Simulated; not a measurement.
# Si₂Mo: two normal modes frozen in, part 3 of 3

Aim: map the energy of Si2Mo (I4/mmm, No. 139; 3 atoms in the cell) over two coordinates, and find its wells, ridges and stiffness.

DFT PBEsol, scalar-relativistic, plane waves, PAW. Earlier steps stand in the parts before.

**13. Point (0.000 Å, −0.029 Å)**

input.yaml

```yaml
crystal:
  lattice:
    - [-1.5951226549, 1.5951226549, 3.9109090651]
    - [1.5951226549, -1.5951226549, 3.9109090651]
    - [1.5951226549, 1.5951226549, -3.9109090651]
  atoms:
    - { symbol: Si, position: [0.3350567058, 0.3261232235, -0.0089334823] }
    - { symbol: Si, position: [0.6649432942, 0.6738767765, 0.0089334823] }
    - { symbol: Mo, position: [0.0, 0.0, 0.0] }
basis:
  ecutwfc: 420
kpoints:
  mp_grid: { grid: [18, 18, 18] }
hamiltonian:
  xc: pbesol
  pseudopotentials: { kind: paw, paw: { folder: soft_1 } }
scf:
  occupations: { method: gaussian, width: 0.15 }
output:
  forces: true
  stress: true
  eigenvalues: true
  write_density: true
  write_potential: true
  elf: true
  volumetric_format: npy
```

Run with:

```
dft run input.yaml --threads 2 --pin off --max-ram 4096MiB --backend cpu --events-out ev --progress --plain --runs-dir out
```

Standard output, cut to the lines that bear on the results:

```text
[...]
SCF converged after 7 iterations
Free energy (F): -6142.292156 eV
[...]
E sigma→0 (E₀):  -6142.290808 eV
Entropy (-TS):   -0.002695 eV (-0.898 meV/atom)
Fermi energy:    16.060506 eV
[...]
--- Forces (eV/Å), atoms counted from 1 ---
  atom   1  Si     0.32655568     0.00000000     0.00909374
  atom   2  Si    -0.32655568     0.00000000    -0.00909374
  atom   3  Mo     0.00000000     0.00000000     0.00000000
[...]
--- Stress (GPa, compression-positive) ---
        0.074198       0.000000      -0.362521
        0.000000       0.191166       0.000000
       -0.362521       0.000000       0.066639
  P = ⅓ Tr σ = 0.1107 GPa (1.107 kbar)
--- Band table (eV; the first three rows and the last of 1550) ---
  k-point 0: bands = ["-44.5505", "-18.7393", "-18.6491", "-18.6451", "2.5624", "9.5943", "12.6620", "12.9218", "13.4149", "13.4266", "16.4469", "19.1685", "19.2583", "19.6200", "19.6853"]
[...]
```

Run time: 41 s. Hardware: 2 threads of Arm Neoverse V1, shared host; peak memory 0.97 GiB.

Energy on the map's scale: 9 meV.

**14. Point (0.000 Å, −0.086 Å)**

input.yaml: that of step 13 with these lines changed.

```diff
@@ -6,4 +6,4 @@
   atoms:
-    - { symbol: Si, position: [0.3350567058, 0.3261232235, -0.0089334823] }
-    - { symbol: Si, position: [0.6649432942, 0.6738767765, 0.0089334823] }
+    - { symbol: Si, position: [0.3350567058, 0.3082562589, -0.0268004469] }
+    - { symbol: Si, position: [0.6649432942, 0.6917437411, 0.0268004469] }
     - { symbol: Mo, position: [0.0, 0.0, 0.0] }
```

Run with:

```
dft run input.yaml --threads 2 --pin off --max-ram 4096MiB --backend cpu --events-out ev --progress --plain --runs-dir out
```

Standard output, cut to the lines that bear on the results:

```text
[...]
SCF converged after 7 iterations
Free energy (F): -6142.217621 eV
[...]
E sigma→0 (E₀):  -6142.216237 eV
Entropy (-TS):   -0.002768 eV (-0.923 meV/atom)
Fermi energy:    16.072086 eV
[...]
--- Forces (eV/Å), atoms counted from 1 ---
  atom   1  Si     0.98166777     0.00000000     0.06691362
  atom   2  Si    -0.98166777     0.00000000    -0.06691362
  atom   3  Mo     0.00000000     0.00000000     0.00000000
[...]
--- Stress (GPa, compression-positive) ---
        0.546629       0.000000      -1.089217
        0.000000       1.624227       0.000000
       -1.089217       0.000000       0.817379
  P = ⅓ Tr σ = 0.9961 GPa (9.961 kbar)
--- Band table (eV; the first three rows and the last of 1550) ---
  k-point 0: bands = ["-44.5523", "-18.7632", "-18.6551", "-18.6255", "2.5466", "9.5850", "12.6566", "12.9012", "13.3613", "13.4642", "16.4626", "18.8989", "19.2097", "19.6309", "19.9697"]
[...]
```

Wall time 40 s (2 threads of Arm Neoverse V1, shared host); peak memory 0.98 GiB.

Energy on the map's scale: 84 meV.

**15. The map**

25 points were computed, 56 more follow by symmetry. Energies in meV, from the relaxed high-symmetry cell:

| amplitude of mode 7 (333 cm⁻¹), largest displacement (Å) ↓, amplitude of mode 4 (278 cm⁻¹), largest displacement (Å) → | −0.154 | −0.116 | −0.077 | −0.038 | 0.000 | 0.038 | 0.077 | 0.116 | 0.154 |
| --- | --- | --- | --- | --- | --- | --- | --- | --- | --- |
| 0.114 | 448 | 317 | 224 | 168 | 149 | 168 | 224 | 317 | 448 |
| 0.086 | 384 | 252 | 159 | 103 | 84 | 103 | 159 | 252 | 384 |
| 0.057 | 338 | 206 | 112 | 56 | 37 | 56 | 112 | 206 | 338 |
| 0.029 | 310 | 178 | 84 | 28 | 9 | 28 | 84 | 178 | 310 |
| 0.000 | 301 | 169 | 75 | 19 | 0 | 19 | 75 | 169 | 301 |
| −0.029 | 310 | 178 | 84 | 28 | 9 | 28 | 84 | 178 | 310 |
| −0.057 | 338 | 206 | 112 | 56 | 37 | 56 | 112 | 206 | 338 |
| −0.086 | 384 | 252 | 159 | 103 | 84 | 103 | 159 | 252 | 384 |
| −0.114 | 448 | 317 | 224 | 168 | 149 | 168 | 224 | 317 | 448 |

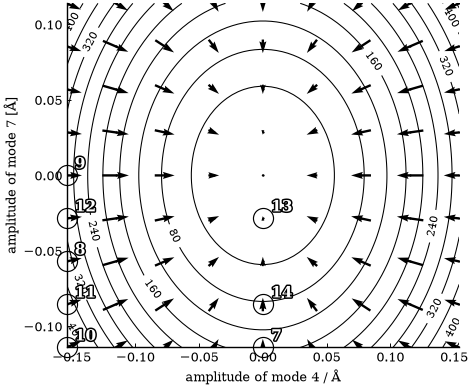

The map; numbers mark the steps of this session that print a point's run. The picture shows contour lines labelled in meV, dots at the grid points, arrows along the force (downhill), longer where it is stronger. Between grid points the surface is interpolated.

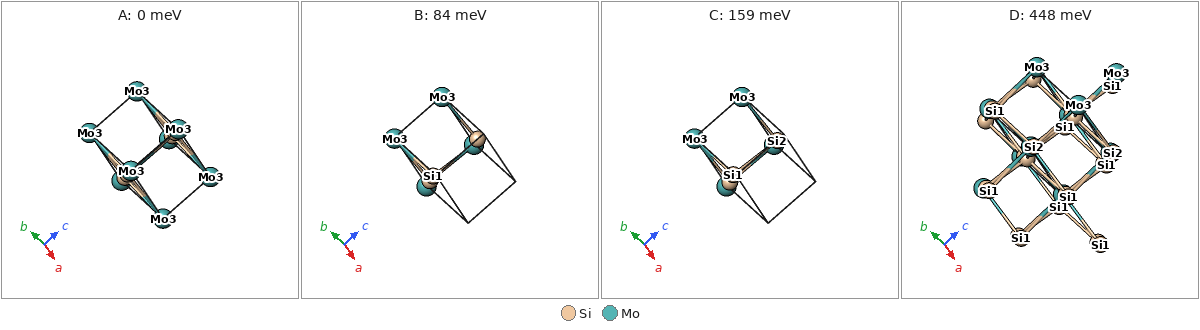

Structures on the grid, at one scale: A at (0.000 Å, 0.000 Å); B at (0.077 Å, 0.029 Å); C at (0.077 Å, 0.086 Å); D at (−0.154 Å, −0.114 Å).

The pressure (GPa) at each point:

| amplitude of mode 7 (333 cm⁻¹), largest displacement (Å) ↓, amplitude of mode 4 (278 cm⁻¹), largest displacement (Å) → | −0.154 | −0.116 | −0.077 | −0.038 | 0.000 | 0.038 | 0.077 | 0.116 | 0.154 |
| --- | --- | --- | --- | --- | --- | --- | --- | --- | --- |
| 0.114 | 5.96 | 4.14 | 2.83 | 2.03 | 1.77 | 2.03 | 2.83 | 4.14 | 5.96 |
| 0.086 | 5.23 | 3.39 | 2.07 | 1.26 | 1.00 | 1.26 | 2.07 | 3.39 | 5.23 |
| 0.057 | 4.70 | 2.86 | 1.52 | 0.71 | 0.44 | 0.71 | 1.52 | 2.86 | 4.70 |
| 0.029 | 4.39 | 2.53 | 1.19 | 0.38 | 0.11 | 0.38 | 1.19 | 2.53 | 4.39 |
| 0.000 | 4.28 | 2.43 | 1.08 | 0.27 | 0.00 | 0.27 | 1.08 | 2.43 | 4.28 |
| −0.029 | 4.39 | 2.53 | 1.19 | 0.38 | 0.11 | 0.38 | 1.19 | 2.53 | 4.39 |
| −0.057 | 4.70 | 2.86 | 1.52 | 0.71 | 0.44 | 0.71 | 1.52 | 2.86 | 4.70 |
| −0.086 | 5.23 | 3.39 | 2.07 | 1.26 | 1.00 | 1.26 | 2.07 | 3.39 | 5.23 |
| −0.114 | 5.96 | 4.14 | 2.83 | 2.03 | 1.77 | 2.03 | 2.83 | 4.14 | 5.96 |

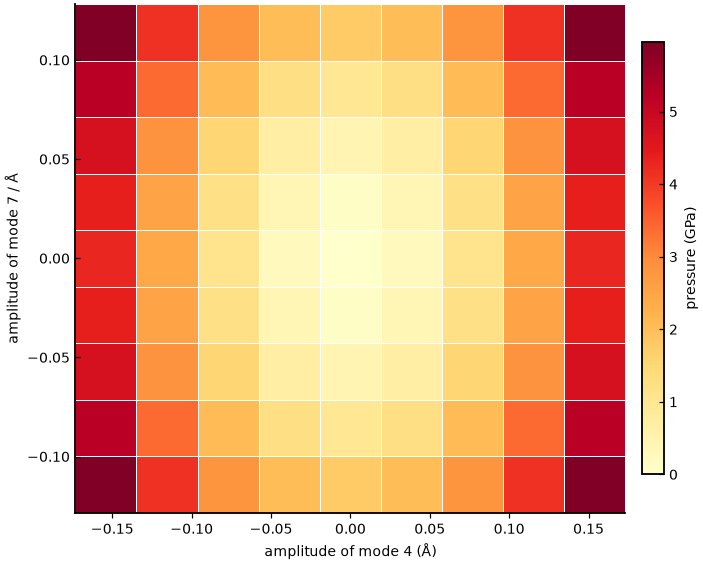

The pressure over the grid. The picture shows one coloured cell a grid point.

**16. Outcome**

The summary covers parts 1 to 3. Changes of volume or cell count from the first structure of part 1.

| quantity | value |
| --- | --- |
| relaxed cell (conventional) | a = 3.190 Å, b = 3.190 Å, c = 7.822 Å, α = 90.00°, β = 90.00°, γ = 90.00° |
| space group (0.01 Å) | I4/mmm (No. 139) |
| volume | 13.27 Å³/atom |
| lowest point | (0.000 Å, 0.000 Å), 0 meV |
| highest computed point | (−0.154 Å, −0.114 Å), 448 meV above the lowest |
| modes | 9 from 0 to 437 cm⁻¹ |
| pressure (GPa) | 0.00 at (0.000 Å, 0.000 Å) to 5.96 at (−0.154 Å, −0.114 Å); 0.00 at the lowest point |
| time for all points | 17 min on 2 threads, shared host |

What this shows: The relaxed volume is 1.1 % smaller than at the start. The start is a reported cell, which holds thermal expansion that this zero-temperature run lacks. Against the measured lattice constant a of Si2Mo, 3.20519 Å (powder; “Giant magnetoresistance, Fermi surface topology, Shoenberg effect and vanishing quantum oscillations in type-II Dirac semimetal candidates MoSi2 and WSi2”, 2022, arxiv:2202.05362), the calculated 3.190 Å is off by -0.5 %. Against the measured lattice constant c of Si2Mo, 7.84461 Å (powder; “Giant magnetoresistance, Fermi surface topology, Shoenberg effect and vanishing quantum oscillations in type-II Dirac semimetal candidates MoSi2 and WSi2”, 2022, arxiv:2202.05362), the calculated 7.822 Å is off by -0.3 %. That is the cell relaxed with PBEsol, without thermal expansion or zero-point motion. The cell is stable against its own zone-centre modes, which says nothing of other wave vectors. The lowest computed point is at (0.000 Å, 0.000 Å), which is the relaxed high-symmetry cell itself. The grid shows no well of another kind. The highest computed point, (−0.154 Å, −0.114 Å), lies 448 meV above the lowest. Round the minimum the two coordinates are nearly uncoupled.
